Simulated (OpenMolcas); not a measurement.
# C2H7NSi (SMILES C=N[SiH2]C): a chain of runs, part 3 of 3

OpenMolcas 26.06.

## Step 6: An energy scan at MC-PDFT[tPBE](2,2)/ANO-R1 (sfX2C, RICD fitting) (run 5)

File step5.inp:

```
* C2H7NSi MC-PDFT
>>> COPY $CurrDir/step2.RasOrb $Project.RasOrb
>>> ForEach K in (1, 2, 3, 4, 5, 6, 7, 8, 9)

&GATEWAY
 Coord
 $CurrDir/point$K.xyz
 Basis
 ANO-R1
 Group
 NoSym
 RICD

&SEWARD

&RASSCF
 FileOrb
 $Project.RasOrb
 Spin
 1
 Nactel
 2 0 0
 Inactive
 19
 Ras2
 2
 OrbListing
 Nothing

&MCPDFT
 KSDFT
 T:PBE
>>> EndDo
```

The run is started by

```
$ export MOLCAS_MEM=1860
$ pymolcas step5.inp > step5.log
```

Log:

```text
--- Start Module: gateway ---

                                              &GATEWAY

                       available to each process: 1.9 GB of memory, 1 thread

++    Symmetry information:
      ---------------------

                    Character Table for C1

                             E
                    a        1  x, y, xy, Rz, z, xz, Ry, yz, Rx, I
--

++    Basis set information:
      ----------------------

      Basis set label: C.ANO-R...3S2P1D.

      Electronic valence basis set:
      ------------------
      Associated Effective Charge   6.000000 au
      Associated Actual Charge      6.000000 au
      Nuclear Model: Finite nucleus - Gaussian distribution
        Gaussian exponent, Xi/bohr**(-2):  6.80775E+08

      Shell  nPrim  nBasis  Cartesian Spherical Contaminant
         s      12       3        X
         p       7       2        X
         d       3       1                 X

      Basis set label: N.ANO-R...3S2P1D.

      Electronic valence basis set:
      ------------------
      Associated Effective Charge   7.000000 au
      Associated Actual Charge      7.000000 au
      Nuclear Model: Finite nucleus - Gaussian distribution
        Gaussian exponent, Xi/bohr**(-2):  6.28656E+08

      Shell  nPrim  nBasis  Cartesian Spherical Contaminant
         s      13       3        X
         p       8       2        X
         d       4       1                 X

      Basis set label: SI.ANO-R...4S3P1D.

      Electronic valence basis set:
      ------------------
      Associated Effective Charge  14.000000 au
      Associated Actual Charge     14.000000 au
      Nuclear Model: Finite nucleus - Gaussian distribution
        Gaussian exponent, Xi/bohr**(-2):  4.34677E+08

      Shell  nPrim  nBasis  Cartesian Spherical Contaminant
         s      16       4        X
         p      11       3        X
         d       7       1                 X

      Basis set label: C.ANO-R...3S2P1D.

      Electronic valence basis set:
      ------------------
      Associated Effective Charge   6.000000 au
      Associated Actual Charge      6.000000 au
      Nuclear Model: Finite nucleus - Gaussian distribution
        Gaussian exponent, Xi/bohr**(-2):  6.80775E+08

      Shell  nPrim  nBasis  Cartesian Spherical Contaminant
         s      12       3        X
         p       7       2        X
         d       3       1                 X

      Basis set label: H.ANO-R...2S1P.

      Electronic valence basis set:
      ------------------
      Associated Effective Charge   1.000000 au
      Associated Actual Charge      1.000000 au
      Nuclear Model: Finite nucleus - Gaussian distribution
        Gaussian exponent, Xi/bohr**(-2):  2.12482E+09

      Shell  nPrim  nBasis  Cartesian Spherical Contaminant
         s       7       2        X
         p       4       1        X
--

++    Molecular structure info:
      -------------------------

                    ************************************************
                    **** Cartesian Coordinates / bohr, angstrom ****
                    ************************************************

     Center  Label                x              y              z                     x              y              z
        1      C1              -1.372140       3.527128       0.847321             -0.726105       1.866476       0.448383
        2      N2              -1.346250       1.589025      -0.525187             -0.712405       0.840876      -0.277917
        3      SI3             -0.716584      -1.139127       0.467518             -0.379200      -0.602800       0.247400
[... 7 lines of this table left out ...]
       11      H11              3.703674      -1.251377      -1.030846              1.959900      -0.662200      -0.545500

                    ***************************************
                    *    InterNuclear Distances / bohr    *
                    ***************************************

               1 C1            2 N2            3 SI3           4 C4            5 H5            6 H6
    1 C1       0.000000
    2 N2       2.375014        0.000000
    3 SI3      4.727361        2.970649        0.000000
    4 C4       7.174491        5.284977        3.517820        0.000000
[... 6 lines of this table left out ...]
   11 H11      7.219800        5.815953        4.668659        2.064197        8.695088        7.745929

               7 H7            8 H8            9 H9           10 H10          11 H11
    7 H7       0.000000
    8 H8       4.582348        0.000000
    9 H9       6.957136        5.745281        0.000000
   10 H10      5.766059        5.744488        3.348433        0.000000
   11 H11      5.747487        6.949732        3.345434        3.345007        0.000000

                    *******************************************
                    *    InterNuclear Distances / angstrom    *
                    *******************************************

               1 C1            2 N2            3 SI3           4 C4            5 H5            6 H6
    1 C1       0.000000
    2 N2       1.256803        0.000000
    3 SI3      2.501612        1.572000        0.000000
    4 C4       3.796577        2.796689        1.861550        0.000000
[... 6 lines of this table left out ...]
   11 H11      3.820553        3.077670        2.470548        1.092326        4.601242        4.098969

[... 169 lines left out ...]
      Convergence after 15 iterations
[... 12 lines left out ...]
      conf/sym  11     Coeff  Weight
[... 14 lines left out ...]
      RASSCF energy for state  1                   -423.89829062
[... 42 lines left out ...]
      Dipole Moment (debye):
[... 117 lines left out ...]
      Wave function energy weight                0.00
[... 284 lines left out ...]
      Nuclear repulsion energy =  159.52316316
[... 89 lines left out ...]
      printout of CI-coefficients larger than  0.05 for root  1
[... 9 lines left out ...]
      *                                                    Final results                                                     *
[... 19 lines left out ...]
::    RASSCF root number  1 Total energy:   -423.92137342
[... 91 lines left out ...]
      Spin density orbitals for root   1 are written to the SPDORB.1 file
[... 117 lines left out ...]
      Total MCPDFT energy for state   1                                  -425.01452951
[... 301 lines left out ...]
      Convergence after 13 iterations
[... 12 lines left out ...]
      conf/sym  11     Coeff  Weight
[... 14 lines left out ...]
      RASSCF energy for state  1                   -423.91352341
[... 42 lines left out ...]
      Dipole Moment (debye):
[... 117 lines left out ...]
      Wave function energy weight                0.00
[... 284 lines left out ...]
      Nuclear repulsion energy =  148.48669322
[... 89 lines left out ...]
      printout of CI-coefficients larger than  0.05 for root  1
[... 9 lines left out ...]
      *                                                    Final results                                                     *
[... 19 lines left out ...]
::    RASSCF root number  1 Total energy:   -423.88239219
[... 91 lines left out ...]
      Spin density orbitals for root   1 are written to the SPDORB.1 file
[... 117 lines left out ...]
      Total MCPDFT energy for state   1                                  -424.97443262
[... 301 lines left out ...]
      Convergence after 16 iterations
[... 12 lines left out ...]
      conf/sym  11     Coeff  Weight
[... 14 lines left out ...]
      RASSCF energy for state  1                   -423.84144182
[... 42 lines left out ...]
      Dipole Moment (debye):
[... 117 lines left out ...]
      Wave function energy weight                0.00
[... 284 lines left out ...]
      Nuclear repulsion energy =  135.20256238
[... 89 lines left out ...]
      printout of CI-coefficients larger than  0.05 for root  1
[... 9 lines left out ...]
      *                                                    Final results                                                     *
[... 19 lines left out ...]
::    RASSCF root number  1 Total energy:   -423.81421202
[... 91 lines left out ...]
      Spin density orbitals for root   1 are written to the SPDORB.1 file
[... 117 lines left out ...]
      Total MCPDFT energy for state   1                                  -424.89449907
[... 301 lines left out ...]
      Convergence after 14 iterations
[... 12 lines left out ...]
      conf/sym  11     Coeff  Weight
[... 14 lines left out ...]
      RASSCF energy for state  1                   -423.80526795
[... 42 lines left out ...]
      Dipole Moment (debye):
[... 117 lines left out ...]
      Wave function energy weight                0.00
[... 284 lines left out ...]
      Nuclear repulsion energy =  122.76302143
[... 89 lines left out ...]
      printout of CI-coefficients larger than  0.05 for root  1
[... 9 lines left out ...]
      *                                                    Final results                                                     *
[... 19 lines left out ...]
::    RASSCF root number  1 Total energy:   -423.80338942
[... 91 lines left out ...]
      Spin density orbitals for root   1 are written to the SPDORB.1 file
[... 117 lines left out ...]
      Total MCPDFT energy for state   1                                  -424.87275595
[... 301 lines left out ...]
      Convergence after 10 iterations
[... 12 lines left out ...]
      conf/sym  11     Coeff  Weight
[... 14 lines left out ...]
      RASSCF energy for state  1                   -423.80313892
[... 42 lines left out ...]
      Dipole Moment (debye):
[... 26 lines left out ...]
      Total       -0.3936  -0.1160   0.3996  -0.9631   0.2556   0.2538  -0.0894  -0.0832   0.2466   0.2445

                   H11
      Nuclear      1.0000
      Electronic  -0.7548

      Total        0.2452
--

      Natural Bond Order analysis for root number:  1

++    Natural Bond Order analysis
      ---------------------------
      Based on LoProp computed density
      -------------------------------------------------------------------------------------
      Atom A       Atom B       Bond Order | Atom A       Atom B       Bond Order
        C1           H5             0.793  |   SI3          H7             0.779
        C1           H6             0.787  |   SI3          H8             0.775
      -------------------------------------------------------------------------------------
      NBO located      6.267 electrons involved in    4 bonds.
      NBO located      0.982 non-bonded electrons on atom C1
      NBO located      0.999 non-bonded electrons on atom N2
      NBO located      0.981 non-bonded electrons on atom SI3
      NBO located      0.999 non-bonded electrons on atom SI3
      NBO located      1.000 non-bonded electrons on atom SI3
      NBO located      1.000 non-bonded electrons on atom SI3
      NBO located      0.991 non-bonded electrons on atom SI3
      NBO located      0.997 non-bonded electrons on atom C4
      The remaining    9.473 electrons are to be considered as diffuse
--

--

      Average orbitals are written to the RASORB file
      Natural orbitals for root   1 are written to the RASORB.1 file
      Spin density orbitals for root   1 are written to the SPDORB.1 file

--- Stop Module: rasscf /rc=_RC_ALL_IS_WELL_ ---
--- Module rasscf spent 6 seconds ---

--- Start Module: mcpdft ---

                                              &MCPDFT

                       available to each process: 1.9 GB of memory, 1 thread

 ###############################################################################
 ###    WARNING: Deprecation warning: KSDF should be replaced                ###
 ###    with FUNC keyword                                                    ###
 ###############################################################################

++    Wave function specifications:
      -----------------------------

      Number of closed shell electrons          38
      Number of electrons in active shells       2
      Max number of holes in RAS1 space          0
      Max nr of electrons in RAS3 space          0
      Number of inactive orbitals               19
      Number of active orbitals                  2
      Number of secondary orbitals              74
      Spin quantum number                      0.0
      State symmetry                             1
      Number of CSFs                             3
      Number of RASSCF root(s) available         1
--

++    Orbital specifications:
      -----------------------

      Symmetry species                           1
                                                 a
      Frozen orbitals                            0
      Inactive orbitals                         19
      Active orbitals                            2
      RAS1 orbitals                              0
      RAS2 orbitals                              2
      RAS3 orbitals                              0
      Secondary orbitals                        74
      Deleted orbitals                           0
      Number of basis functions                 95
--

++    MCPDFT specifications:
      ----------------------

      Cholesky decomposition                     On
      Type of calculation                        MC-PDFT
      On-Top Functional                          T:PBE
      Exchange scaling factor                    1.00
      Correlation scaling factor                 1.00
      Wave function energy weight                0.00
--

      Numerical integration parameters
      --------------------------------
      Radial quadrature type:                         MHL
      Size of radial grid:                            75
      Lebedev angular grid:                           29
      Angular grid pruned with the crowding factor:  3.00E+00
                                 and fading factor:  6.00E+00
      Screening threshold for integral computation:   1.00E-11
      Radial quadrature accuracy:                     1.00E-25
      Maximum batch size:                             128
      AO values are stored on disk

++    DFT functional specifications:
      ------------------------------
      Using Libxc version: 6.2.2
      Please cite the following reference:
      S. Lehtola, C. Steigemann, M. J.T. Oliveira, and M. A.L. Marques.,  SoftwareX 7, 1–5 (2018) doi:10.1016/j.softx.2017.11.002

      * Perdew, Burke & Ernzerhof
        - J. P. Perdew, K. Burke, and M. Ernzerhof.,  Phys. Rev. Lett. 77, 3865 (1996) doi:10.1103/PhysRevLett.77.3865
        - J. P. Perdew, K. Burke, and M. Ernzerhof.,  Phys. Rev. Lett. 78, 1396 (1997) doi:10.1103/PhysRevLett.78.1396
      * Perdew, Burke & Ernzerhof
        - J. P. Perdew, K. Burke, and M. Ernzerhof.,  Phys. Rev. Lett. 77, 3865 (1996) doi:10.1103/PhysRevLett.77.3865
        - J. P. Perdew, K. Burke, and M. Ernzerhof.,  Phys. Rev. Lett. 78, 1396 (1997) doi:10.1103/PhysRevLett.78.1396
--
   File JOBOLD not found -- use JOBIPH.
      The MO-coefficients are taken from the file:
      JOBIPH
 Reference MC-SCF energies taken from JOBIPH

++    MC-PDFT RESULTS, STATE 0001
      ---------------------------

      MCSCF reference energy                                             -423.80313892

      Integrated total density:                                                 40.000
      Integrated alpha density before functional transformation:                20.000
      Integrated  beta density before functional transformation:                20.000
      Integrated alpha density  after functional transformation:                20.997
      Integrated  beta density  after functional transformation:                19.003
      Integrated alpha tau     before functional transformation:                 0.000
      Integrated  beta tau     before functional transformation:                 0.000
      Integrated alpha tau      after functional transformation:                 0.000
      Integrated  beta tau      after functional transformation:                 0.000
      NOTE:
      Densities after transformation are intermediate quantities
      and should not be interpreted as real spin densities

      Exchange energy scaling factor                                          1.000000
      Correlation energy scaling factor                                       1.000000

      Integrated alpha exchange energy                                      -20.272084
      Integrated beta  exchange energy                                      -19.342067
      Integrated  correlation   energy                                       -1.311524

      Nuclear Repulsion energy                                            116.02997407
      CASSCF contribution energy                                         -383.94628050
      On-top energy                                                       -40.92567482

      Total MCPDFT energy for state   1                                  -424.87195532
--

::    MCPDFT root number  1 Total energy:   -424.87195532

--- Stop Module: mcpdft /rc=_RC_ALL_IS_WELL_ ---
--- Module mcpdft spent 2 seconds ---

>>> END FOREACH

.##################.
.# Happy landing! #.
.##################.

    Timing: Wall=143.99 User=131.25 System=10.54
```

It took 2.4 min on 1 thread of AMD EPYC 7R43 (Zen 3), shared host; peak memory 0.086 GiB.

The scan, from its lowest point:

| Si3–N2 (Å) | energy (kJ/mol) |
| --- | --- |
| 1.572 | 55.7 |
| 1.747 | 0.0 |
| 1.922 | 22.7 |
| 2.184 | 105.3 |
| 2.533 | 218.3 |
| 2.970 | 315.1 |
| 3.494 | 360.1 |
| 4.193 | 372.2 |
| 5.241 | 374.3 |

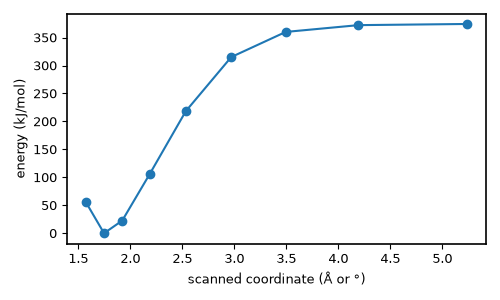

Energy along the scan.

## Step 7: What came out

What follows sums up all 3 parts.

```
                                                   quantity          value
                             run 1, HF/ANO-R0: total energy  -423.08774 Eh
                            run 1, HF/ANO-R0: dipole moment         1.14 D
                              run 1, HF/ANO-R0: HOMO energy      -10.87 eV
                              run 1, HF/ANO-R0: LUMO energy        3.15 eV
                            run 1, HF/ANO-R0: HOMO–LUMO gap       14.02 eV
                    run 2, CASSCF(2,2)/ANO-R1: total energy  -423.92137 Eh
  run 2, CASSCF(2,2)/ANO-R1: dipole moment (CASSCF density)         1.43 D
       run 3, CASPT2(2,2)/ANO-R1: lowest energy of the scan  -424.45718 Eh
    run 4, SC-NEVPT2(2,2)/ANO-R1: lowest energy of the scan  -424.45471 Eh
run 5, MC-PDFT[tPBE](2,2)/ANO-R1: lowest energy of the scan  -425.01453 Eh
```

What this shows: Mulliken charges (run 1, HF/ANO-R0) run from -1.06 on C4 to +0.63 on Si3; they depend strongly on the basis. Mulliken charges (run 2, CASSCF(2,2)/ANO-R1) run from -0.35 on N2 to +0.16 on Si3.
